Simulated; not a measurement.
## Ba2LuNbO6: unfolded bands

How much of the parent's band structure survives the superstructure in Ba2LuNbO6? Spin–orbit coupling is left out of the bands unless a step names it.

Calculated with an electronic-structure code; DFT, LDA, plane-wave PAW, default files, scalar-relativistic.

## (1) Starting point

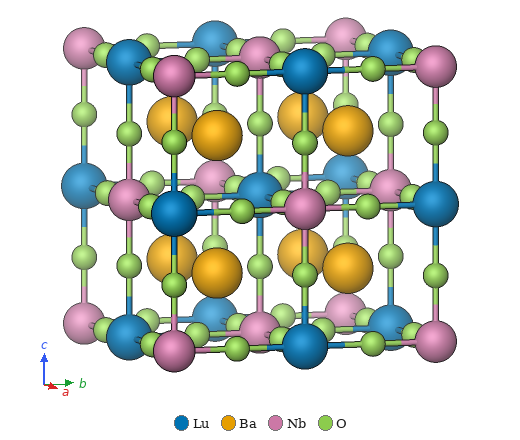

The cell as given, slightly off an axis (lutetium blue, barium orange, niobium pink, oxygen green). This picture shows the conventional cell, with its axes. Some periodic images of atoms are drawn too.

Coordinates:

```cif
data_structure
_symmetry_space_group_name_H-M 'P 1'
_symmetry_Int_Tables_number 1
_cell_length_a 5.9413
_cell_length_b 5.9413
_cell_length_c 5.9413
_cell_angle_alpha 60.000
_cell_angle_beta 60.000
_cell_angle_gamma 60.000
_cell_volume 148.30
loop_
_atom_site_label
_atom_site_type_symbol
_atom_site_fract_x
_atom_site_fract_y
_atom_site_fract_z
_atom_site_occupancy
Lu1 Lu 0.50000 0.50000 0.50000 1
Ba2 Ba 0.25000 0.25000 0.25000 1
Ba3 Ba 0.75000 0.75000 0.75000 1
Nb4 Nb 0.00000 0.00000 0.00000 1
O5 O 0.24024 0.75976 0.75976 1
O6 O 0.24024 0.75976 0.24024 1
O7 O 0.75976 0.24024 0.24024 1
O8 O 0.75976 0.75976 0.24024 1
O9 O 0.24024 0.24024 0.75976 1
O10 O 0.75976 0.24024 0.75976 1
```

## (2) Effective bands

The supercell folds the bands of 2 small cells together. Projecting each state on the small cell's wave vectors undoes that and gives the initial-state part of what angle-resolved photoemission maps, without matrix elements.

Input file input.yaml:

```yaml
crystal:
  lattice:
    - [0.0, 4.20116305, 4.20116305]
    - [4.20116305, 0.0, 4.20116305]
    - [4.20116305, 4.20116305, 0.0]
  atoms:
    - { symbol: Lu, position: [0.5, 0.5, 0.5] }
    - { symbol: Ba, position: [0.25, 0.25, 0.25] }
    - { symbol: Ba, position: [0.75, 0.75, 0.75] }
    - { symbol: Nb, position: [0.0, 0.0, 0.0] }
    - { symbol: O, position: [0.24023568, 0.75976432, 0.75976432] }
    - { symbol: O, position: [0.24023568, 0.75976432, 0.24023568] }
    - { symbol: O, position: [0.75976432, 0.24023568, 0.24023568] }
    - { symbol: O, position: [0.75976432, 0.75976432, 0.24023568] }
    - { symbol: O, position: [0.24023568, 0.24023568, 0.75976432] }
    - { symbol: O, position: [0.75976432, 0.24023568, 0.75976432] }
kpoints:
  mp_grid: { grid: [6, 6, 6] }
  band_path:
    path:
      - [[0.0, 0.0, 0.0], [0.5, 0.0, 0.5], [0.625, 0.25, 0.625]]
      - [[0.375, 0.375, 0.75], [0.0, 0.0, 0.0], [0.5, 0.5, 0.5], [0.5, 0.25, 0.75], [0.5, 0.0, 0.5]]
    npoints: 8
scf:
  occupations: { method: fermi_dirac, width: 0.02 }
  n_extra_bands: 10
hamiltonian:
  xc: lda
  pseudopotentials: { kind: paw }
output:
  forces: true
  stress: true
  dos:
    projected: true
    de: 0.05
    e_range: [-30, 12]
    nscf_kmesh: { grid: [8, 8, 8] }
  fatbands: true
  eigenstates:
    kpoints:
      - [0.0, 0.0, 0.0]
      - [0.0625, 0.0, 0.0625]
      - [0.125, 0.0, 0.125]
      - [0.1875, 0.0, 0.1875]
      - [0.25, 0.0, 0.25]
      - [0.3125, 0.0, 0.3125]
      # [... 45 more points ...]
      - [-0.375, -0.375, 0.0]
      - [-0.4375, -0.4375, 0.0]
    e_range: [-7.0, 6.0]
    unfold: { supercell_matrix: [[0, 1, 1], [1, 0, 1], [1, 1, 0]] }
```

The run is started by

```sh
$ dft run input.yaml --threads 4 --pin off --max-ram 10240MiB --backend cpu --events-out ev --progress --plain --runs-dir out
```

Numbers of over 12 decimals in the logs are rounded to 6 here.

The program printed:

```text
Lu: projections on atomic orbitals take those of the free atom [Kr 4d10] 4f14 5s2 5p6 5d1 6s2, of charge +0.00 (hamiltonian.pseudopotentials.projection_atoms); the dataset's partial waves leave at most 5.1e-5 of an orbital's norm unspanned inside its sphere
scf.n_extra_bands = 10 over 47 filled bands (N_el = 94.0): the run solves 57 bands
Engine: dft, x86_64-unknown-linux-gnu
Pseudopotentials: kind: paw
Pseudopotential: Lu, paw, valence charge 25, recommended cutoff 420 eV (normal), Lu.paw
Pseudopotential: Ba, paw, valence charge 10, recommended cutoff 420 eV (normal), Ba.paw
Pseudopotential: Nb, paw, valence charge 13, recommended cutoff 420 eV (normal), Nb.paw
Pseudopotential: O, paw, valence charge 6, recommended cutoff 420 eV (normal), O.paw
Functional definition: SPW92
  exchange = slater_x
  correlation = pw_c
Crystal: 10 atoms, lattice volume = 148.299 Å³
Basis set: ecut = 420 eV, 2891 PW (Γ)
Bands: 57, of which v1, the nominal top of the filled ones, is band 47 counted from 1 (46 counted from 0)
Symmetry: 48 space group operations
Space group: Fm-3m (ITA 225), of the structure as read, at distance tolerance 5.3e-5 Å
k-points: 16 of 216
Non-local potential: Lu, projectors of the file, l = 0: 3, l = 1: 2, l = 2: 2, l = 3: 3
Non-local potential: Ba, projectors of the file, l = 0: 3, l = 1: 2, l = 2: 2, l = 3: 2
Non-local potential: Nb, projectors of the file, l = 0: 3, l = 1: 2, l = 2: 2, l = 3: 1
Non-local potential: O, projectors of the file, l = 0: 2, l = 1: 2, l = 2: 1
PAW form: soft (Blöchl's): semilocal exchange-correlation on the pseudo side does not see the compensation charge
PAW frozen core: Lu, regenerated for the run's functional, and the local potential with it (the file was generated under x = pbe(κ = 0.804, μ = 0.219515), c = pbe(β = 0.066725))
PAW frozen core: Ba, regenerated for the run's functional, and the local potential with it (the file was generated under x = pbe(κ = 0.804, μ = 0.219515), c = pbe(β = 0.066725))
PAW frozen core: Nb, regenerated for the run's functional, and the local potential with it (the file was generated under x = pbe(κ = 0.804, μ = 0.219515), c = pbe(β = 0.066725))
PAW frozen core: O, regenerated for the run's functional, and the local potential with it (the file was generated under x = pbe(κ = 0.804, μ = 0.219515), c = pbe(β = 0.066725))
PAW one-centre angular grid: Lu, 590 points (default); XC on 64 Gauss nodes
PAW one-centre angular grid: Ba, 194 points (default); XC on 64 Gauss nodes
PAW one-centre angular grid: Nb, 590 points (default); XC on 64 Gauss nodes
PAW one-centre angular grid: O, 110 points (default); XC on 64 Gauss nodes
Initial density: superposition of atomic densities (neutral atoms: chi_scale 0, normalization atom), corrected by the library's trained network
Initial wavefunctions: pseudopotential atomic-orbital guess
Functional: x = slater, c = lda
SCF iter   1: F=—  HF=-33843.523242 eV  |F-HF|=—  |Δ(HF+E_count)|=         —  Δρ=1.66e-2  dr2=3.83e-1  ethr=1.77e-3  ⟨swp⟩=10.4  Hψ=5176  notcnv=0  defer=2
preconditioner: auto → Resta (q_TF=auto, 2.529 Å⁻¹)  ε∞=5.4  [insulator: Δε(μ)=2.621 eV  Ē_g=13.263 eV  σ=0.020 eV  W_gap=1.00  n_scr=50 (ndim 8)  ℏωp=27.9 eV  f_vac=0.004  D(μ)=0.00/eV (n_scr^D=0)  ε∞_Penn≈5.4]
SCF iter   2: F=—  HF=-33843.442059 eV  |F-HF|=—  |Δ(HF+E_count)|=   8.12e-2  Δρ=5.82e-3  dr2=3.40e-2  ethr=4.07e-4  ⟨swp⟩=3.6  Hψ=1894  notcnv=0  defer=66
SCF iter   3: F=—  HF=-33843.434860 eV  |F-HF|=—  |Δ(HF+E_count)|=   7.20e-3  Δρ=2.15e-3  dr2=4.56e-3  ethr=3.62e-5  ⟨swp⟩=3.6  Hψ=1717  notcnv=0  defer=66
SCF iter   4: F=—  HF=-33843.433629 eV  |F-HF|=—  |Δ(HF+E_count)|=   1.23e-3  Δρ=4.10e-4  dr2=1.54e-4  ethr=4.85e-6  ⟨swp⟩=2.1  Hψ=1404  notcnv=0  defer=66
SCF iter   5: F=—  HF=-33843.433625 eV  |F-HF|=—  |Δ(HF+E_count)|=   4.42e-6  Δρ=1.63e-4  dr2=2.94e-5  ethr=1.64e-7  ⟨swp⟩=2.9  Hψ=1878  notcnv=0  defer=66
SCF iter   6: F=—  HF=-33843.433624 eV  |F-HF|=—  |Δ(HF+E_count)|=   4.29e-7  Δρ=5.30e-5  dr2=3.68e-6  ethr=3.13e-8  ⟨swp⟩=3.0  Hψ=1948  notcnv=0  defer=66
SCF iter   7: F=—  HF=-33843.433617 eV  |F-HF|=—  |Δ(HF+E_count)|=   7.00e-6  Δρ=2.66e-5  dr2=7.97e-7  ethr=3.92e-9  ⟨swp⟩=3.0  Hψ=1995  notcnv=0  defer=66
SCF iter   8: F=-33843.433616 eV  HF=-33843.433616 eV  |F-HF|=3.74e-8  |Δ(HF+E_count)|=   7.45e-7  Δρ=6.76e-6  dr2=6.03e-8  ethr=1.06e-10  ⟨swp⟩=14.1  Hψ=7462  notcnv=0
SCF 1 converged in 8 iterations: F = -33843.433616 eV  dr2 = 6.03e-8
  greatest PAW one-centre occupation: 0.998 electrons in one spin orbital (limit 2), on the Lu atom at site 0 (counted from 0), in its partial waves of l = 0
NSCF: frozen V_eff on 50 k-points
NSCF: frozen V_eff on 29 k-points
[...]
SCF converged after 8 iterations
Free energy (F): -33843.433616 eV
Harris-Foulkes:  -33843.433616 eV  (|F-HF|=3.74e-8)
Internal energy: -33843.433616 eV  (E = F + TS)
E sigma→0 (E₀):  -33843.433616 eV
Fermi energy:    11.316756 eV
--- Per-component energies (eV) ---
  E_band       = -111.081752
  E_kinetic    = 2197.839383
  E_local      = -11278.185159  (includes V_loc(G=0)·N_el)
  E_nonlocal   = 1124.518256
  E_hartree    = 4607.047352
  E_xc         = -1164.847715
  E_vxc        = -1308.390196  (∫ρ·V_xc dr)
  E_paw        = -21096.704388  (= ΣΔE_a)
  E_vpaw       = -60.993360  (= ΣTr[D̂ρ^β])
  E_aug_tail   = 0.014760  (compensation charges beyond the density's cutoff)
  E_ewald      = -8237.006994
  E_core_change = 3.890889  (= ΣΔE_core)
  E_smearing   = -0.000000  (= −TS)
  E_closure    = -0.000000  (closes the sum)
  Σ components = -33843.433616   (vs F -33843.433616, Δ=0.00e0)
--- Forces (eV/Å), atoms counted from 1 ---
  atom   1  Lu     0.00000000    -0.00000000     0.00000000
  atom   2  Ba    -0.00000000     0.00000000    -0.00000000
  atom   3  Ba     0.00000000     0.00000000     0.00000000
  atom   4  Nb     0.00000000    -0.00000000     0.00000000
  atom   5  O      0.66116360     0.00000000     0.00000000
  atom   6  O      0.00000000    -0.66116360    -0.00000000
  atom   7  O     -0.66116360    -0.00000000    -0.00000000
  atom   8  O     -0.00000000     0.00000000     0.66116360
  atom   9  O     -0.00000000     0.00000000    -0.66116360
  atom  10  O     -0.00000000     0.66116360    -0.00000000
  max |Σ_I F_I| component: 4.42e-16 eV/Å
--- Stress (GPa, compression-positive) ---
       -8.101895       0.000000       0.000000
        0.000000      -8.101895       0.000000
       -0.000000       0.000000      -8.101895
  P = ⅓ Tr σ = -8.1019 GPa (-81.019 kbar)
--- Band table (eV; the first three rows and the last of 16) ---
  k-point 0: bands = [... 43 lower, 9.8389, 9.9139, 9.9139, 9.9139, 12.7351, 12.7351, 12.7351, 14.4578, ... 6 higher]
  k-point 1: bands = [... 43 lower, 9.6229, 9.7859, 9.8118, 9.8118, 12.9445, 12.9878, 12.9878, 14.7912, ... 6 higher]
  k-point 2: bands = [... 43 lower, 9.2559, 9.5786, 9.5786, 9.6633, 13.4062, 13.4210, 13.4210, 15.5880, ... 6 higher]
  k-point 15: bands = [... 43 lower, 9.2485, 9.3964, 9.4970, 9.6867, 13.1929, 13.8421, 14.1111, 16.3590, ... 6 higher]
```

It took 10 s on 4 threads of AMD EPYC 9R14 (Zen 4), shared host; peak memory 0.76 GiB.

Numbers from this step:

```
free energy                                    : -33843.4336 eV
Fermi energy                                   : 11.32 eV
symmetry operations                            : 48
pressure                                       : -8.102 GPa
gap on the k-mesh                              : 2.821 eV
zero of energy                                 : valence-band maximum
share of occupied states in no projected shell : 0.0087 of the occupied states in the window
gap on the path                                : 2.821 eV
least direct gap on the path                   : 2.821 eV
valence top on path                            : 6.00e-4 eV
```

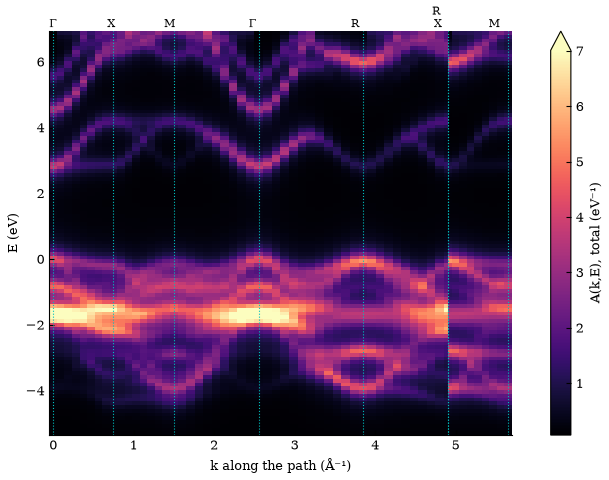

A(k,E), total over k along the path and E. Zero: valence-band maximum.

The electronic bands at the labelled points (eV, zero at the valence-band maximum; v1 is the highest filled band, c1 the lowest empty one):

| point | v4 | v3 | v2 | v1 | c1 | c2 | c3 | c4 |
| --- | --- | --- | --- | --- | --- | --- | --- | --- |
| Γ | -0.07 | 0.00 | 0.00 | 0.00 | 2.82 | 2.82 | 2.82 | 4.54 |
| X | -0.61 | -0.21 | -0.21 | -0.12 | 2.87 | 4.20 | 4.20 | 6.17 |
| U | -0.70 | -0.56 | -0.53 | -0.23 | 3.30 | 4.03 | 4.07 | 6.32 |
| jump to K | -0.70 | -0.56 | -0.53 | -0.23 | 3.30 | 4.03 | 4.07 | 6.32 |
| Γ | -0.07 | 0.00 | 0.00 | 0.00 | 2.82 | 2.82 | 2.82 | 4.54 |
| L | -0.72 | -0.45 | -0.45 | -0.33 | 3.72 | 3.72 | 3.75 | 5.89 |
| W | -0.58 | -0.58 | -0.37 | -0.37 | 3.63 | 3.63 | 4.20 | 6.59 |
| X | -0.61 | -0.21 | -0.21 | -0.12 | 2.87 | 4.20 | 4.20 | 6.17 |

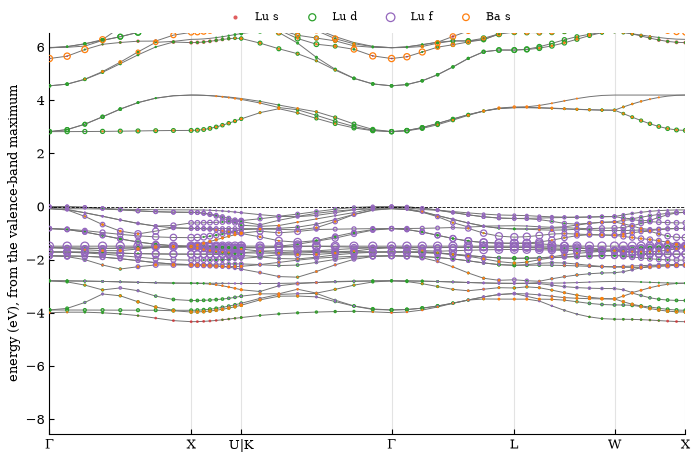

Electronic bands along the path; dots are coloured as in the legend, and their area grows with the weight.

Peaks of A(k,E) at the labelled points: for each region the eleven nearest the zero at most, each over 6 % of that point's highest, and the highest may be left out; weight and spread sum the levels within three half widths or 0.3 eV, so near peaks share levels. Peaks of the spectral function:

| point | weight on | E (eV) | A (1/eV) | weight near the peak | rms spread of levels (eV) |
| --- | --- | --- | --- | --- | --- |
| Γ | total | -1.66 | 8.485 | 7.133 | 0.135 |
| Γ | total | -0.84 | 4.817 | 2.473 | 0 |
| Γ | total | 0 | 4.514 | 2.589 | 0.012 |
| Γ | total | 2.82 | 3.888 | 2.377 | 0 |
| Γ | total | 4.54 | 3.311 | 1.996 | 0 |
| Γ | total | 5.56 | 1.738 | 1.027 | 0.077 |
| X | total | -4.32 | 0.918 | 0.571 | 0.17 |
| X | total | -3.54 | 1.238 | 0.67 | 0.152 |
| X | total | -2.86 | 1.595 | 0.567 | 0 |
| X | total | -2.14 | 5.802 | 4.52 | 0.171 |
| X | total | -1.52 | 7.093 | 6.188 | 0.235 |
| X | total | -0.22 | 3.04 | 1.902 | 0.135 |
| X | total | 2.86 | 1.29 | 0.751 | 0 |
| X | total | 4.2 | 1.729 | 1.03 | 0 |
| X | total | 6.52 | 2.569 | 3.023 | 0.308 |
| M | total | -3.94 | 3.39 | 2.885 | 0.236 |
| M | total | -2.88 | 2.724 | 1.433 | 0 |
| M | total | -1.5 | 5.062 | 3.812 | 0.19 |
| M | total | -0.8 | 4.068 | 3.182 | 0.244 |
| M | total | -0.16 | 2.645 | 2.098 | 0.225 |
| M | total | 2.86 | 0.485 | 0.249 | 0 |
| M | total | 4.2 | 1.606 | 0.97 | 0 |
| M | total | 6.18 | 1.589 | 0.882 | 0.042 |
| R | total | -3.92 | 4.385 | 2.775 | 0.047 |
| R | total | -2.8 | 4.813 | 2.823 | 0 |
| R | total | -1.7 | 3.673 | 2.867 | 0.134 |
| R | total | -0.82 | 1.519 | 0.527 | 0 |
| R | total | -0.08 | 5.504 | 3.411 | 0.026 |
| R | total | 2.82 | 1.058 | 0.623 | 0 |
| R | total | 5.98 | 4.733 | 2.973 | 0.025 |

Edge weights, by row:

| state (among the solved points) | E (eV) | k1 | k2 | k3 | weight |
| --- | --- | --- | --- | --- | --- |
| valence top | 0 | 0 | 0.0625 | 0 | 0.743 |
| valence top | 0 | 0.5 | 0.5625 | 0.5 | 0.257 |
| conduction bottom | 2.821 | 0 | 0 | 0 | 0.792 |
| conduction bottom | 2.821 | 0.5 | 0.5 | 0.5 | 0.208 |

The DOS has structure finer than the step of the table below, so its rows give means over 2.5 eV, whole bins alone (the curve runs from -26.7 to 6.38 eV). Peaks (eV: height): total -25.12: 26.0, -23.82: 42.3, -10.32: 34.0, -1.52: 50.4; O 2p -2.12: 13.6, -1.92: 15.7, -0.82: 15.1, -0.32: 13.8; Lu 4f -1.52: 38.3; Ba 5p -10.32: 31.9; Nb 4d -15.72: 1.20, -3.52: 2.08, -2.82: 4.66, 3.78: 5.61.

* holds the states left over by the projection beside any projected weight of its own, shared among the starred shells. DOS against E, zero at the valence-band maximum; means over each step; 7 of 16 lines; values in states/eV/cell:

| E (eV) | total | O 2p | Lu 4f | Ba 5p | Nb 4d | Lu 5d | Ba 6p |
| --- | --- | --- | --- | --- | --- | --- | --- |
| -25.0 | 3.28 | 0.0430 | 5.3e-5 | 8.1e-4 | 0.0123 | 0.0341 | 0 |
| -22.5 | 0.724 | 0.0137 | 0 | 2.0e-4 | 6.8e-4 | 4.6e-5 | 0 |
| -20.0 | 0 | 0 | 0 | 0 | 0 | 0 | 0 |
| -17.5 | 0.284 | 0.00102 | 5.2e-5 | 0.00597 | 0.00626 | 0.0151 | 0 |
| -15.0 | 4.52 | 0.0106 | 0.00389 | 0.0567 | 0.209 | 0.174 | 0 |
| -12.5 | 0 | 0 | 0 | 0 | 0 | 0 | 0 |
| -10.0 | 4.80 | 0.128 | 0.00108 | 4.48 | 0.0320 | 0.0464 | 0 |
| -7.5 | 0 | 0 | 0 | 0 | 0 | 0 | 0 |
| -5.0 | 0.939 | 0.638 | 0.00440 | 0 | 0.163 | 0.0425 | 0.00215 |
| -2.5 | 12.9 | 6.71 | 4.28 | 0 | 0.840 | 0.433 | 0.164 |
| 0.0 | 6.15 | 4.52 | 1.31 | 0 | 0.0446 | 0.0533 | 0.0361 |
| 2.5 | 1.40 | 0.264 | 0.00212 | 0 | 0.866 | 0.149 | 0.00179 |
| 5.0 | 2.41 | 0.342 | 0.00125 | 0 | 0.685 | 0.205 | 0.00221 |

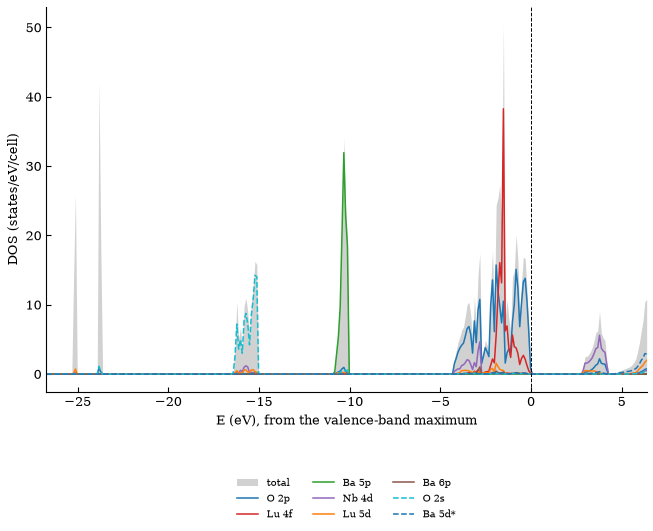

DOS, plotted against E.

This run's widths, added to any smearing of the DOS itself: Gaussian 0.6 eV, Lorentzian 0.2 eV plus 0.03 an eV of depth. Intensity against binding energy, zero at the valence-band maximum; values in % of the maximum within 13 eV:

| binding energy (eV) | 21.2 eV | 100 eV | 900 eV | 1486.7 eV | 9251.7 eV |
| --- | --- | --- | --- | --- | --- |
| 0 | 44.4 | 23.4 | 8.76 | 8.71 | 2.72 |
| 2 | 97.6 | 73.6 | 56.9 | 57.1 | 17.4 |
| 4 | 45.4 | 13.5 | 2.52 | 2.75 | 2.56 |
| 6 | 1.45 | 0.718 | 0.375 | 0.444 | 0.832 |
| 8 | 0.511 | 0.471 | 0.358 | 0.563 | 2.27 |
| 10 | - | 5.46 | 7.08 | 13.9 | 74.1 |
| 12 | - | 0.735 | 0.560 | 0.991 | 4.64 |
| 14 | - | 2.19 | 0.764 | 1.06 | 2.62 |
| 16 | - | 15.6 | 5.00 | 6.64 | 12.5 |
| 18 | - | 0.877 | 0.335 | 0.491 | 1.73 |
| 20 | - | 0.354 | 0.207 | 0.373 | 2.39 |
| 22 | - | 0.542 | 0.509 | 1.08 | 8.76 |
| 24 | - | 4.47 | 4.88 | 10.8 | 91.4 |
| 26 | - | 0.987 | 1.08 | 2.21 | 20.1 |

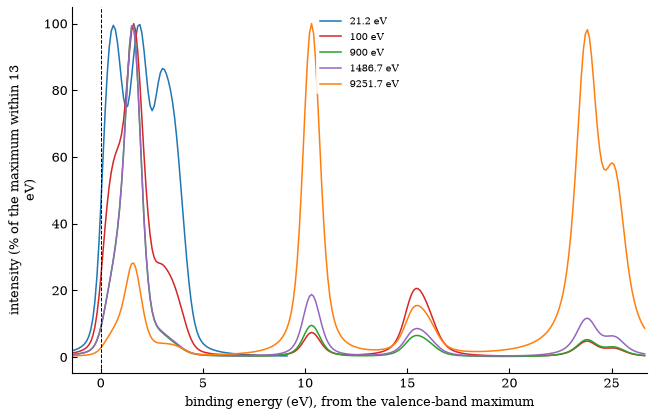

Intensity against binding energy.

Maxima picked by a test of local sharpness, so broad peaks and shoulders can be missing; peaks within 0.45 eV of a curve's cut are left out. Valence peaks, by row:

| photon energy (eV) | binding energy (eV) | height (% of the maximum within 13 eV) | main shell | its share (%) |
| --- | --- | --- | --- | --- |
| 21.2 | 3.044 | 86.62 | O 2p | 64.74 |
| 21.2 | 1.894 | 100 | O 2p | 85.76 |
| 21.2 | 0.6442 | 99.51 | O 2p | 94.12 |
| 100 | 23.79 | 4.81 | Lu 5p | 78.74 |
| 100 | 15.44 | 20.64 | O 2s | 97.71 |
| 100 | 10.34 | 7.392 | Ba 5p | 71.35 |
| 100 | 1.594 | 100 | Lu 4f | 67.98 |
| 900 | 23.79 | 5.254 | Lu 5p | 90.31 |
| 900 | 15.49 | 6.502 | O 2s | 89.9 |
| 900 | 10.34 | 9.53 | Ba 5p | 94.8 |
| 900 | 1.544 | 100 | Lu 4f | 98.63 |
| 1487 | 23.79 | 11.68 | Lu 5p | 92.23 |
| 1487 | 15.49 | 8.591 | O 2s | 88.06 |
| 1487 | 10.34 | 18.77 | Ba 5p | 96.59 |
| 1487 | 1.544 | 100 | Lu 4f | 98.44 |
| 9252 | 25.04 | 58.28 | Ba 5s | 74.35 |
| 9252 | 23.79 | 98.33 | Lu 5p | 92.74 |
| 9252 | 15.49 | 15.51 | O 2s | 78.31 |
| 9252 | 10.29 | 100 | Ba 5p | 98.91 |
| 9252 | 1.594 | 28.34 | Lu 4f | 91.58 |

The intensity has structure finer than the step of the table below, so its rows give means over 1 eV, whole bins alone (the curve runs from -26.7 to 1.38 eV). Peaks (eV: height): Nb L-beta2 -15.7: 21.3, -3.2: 100.0; O K -2.9: 60.3, -1.9: 95.4, -0.7: 99.8.

Shapes are the site's partial DOS without matrix elements, which overweights lines from ligand s bands. Table of intensity by emission energy less the core level's binding energy, zero at the valence-band maximum; means over each step; values in % of the unpolarised maximum:

| emission energy less the core level's binding energy (eV) | Nb L-beta2 | O K |
| --- | --- | --- |
| -26 | 1.09 | 0.100 |
| -25 | 1.46 | 0.254 |
| -24 | 1.34 | 0.620 |
| -23 | 1.15 | 0.289 |
| -22 | 1.13 | 0.0828 |
| -21 | 1.33 | 0.0535 |
| -20 | 1.77 | 0.0473 |
| -19 | 2.67 | 0.0482 |
| -18 | 4.75 | 0.0545 |
| -17 | 10.3 | 0.0807 |
| -16 | 19.5 | 0.181 |
| -15 | 15.6 | 0.169 |
| -14 | 7.46 | 0.104 |
| -13 | 4.49 | 0.127 |
| -12 | 4.04 | 0.212 |
| -11 | 5.30 | 1.19 |
| -10 | 5.64 | 1.77 |
| -9 | 4.66 | 0.364 |
| -8 | 5.22 | 0.354 |
| -7 | 7.50 | 0.499 |
| -6 | 13.2 | 0.875 |
| -5 | 30.3 | 2.61 |
| -4 | 73.2 | 28.4 |
| -3 | 92.7 | 53.4 |
| -2 | 50.1 | 77.7 |
| -1 | 24.8 | 76.6 |
| 0 | 13.2 | 44.9 |

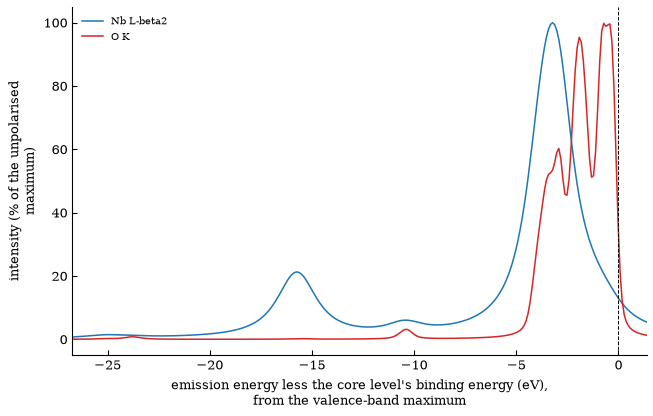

Intensity, plotted against emission energy less the core level's binding energy.

(Part 1 of 2 ends here.)

[Logs are printed without paths, hosts, clocks, repeated set-up lines and the standing remarks that a program may print on its own settings, such as how far it seeks lower states.]

[Hosts, paths, dates, database ids (printed as entryN), source tags and the programs' standing remarks are cut or masked in the printed files.]

[Maps of the electrostatic potential energy from the program leave out the sawtooth potential of an applied field or a dipole correction, so their vacuum need not be flat; work functions include it.]
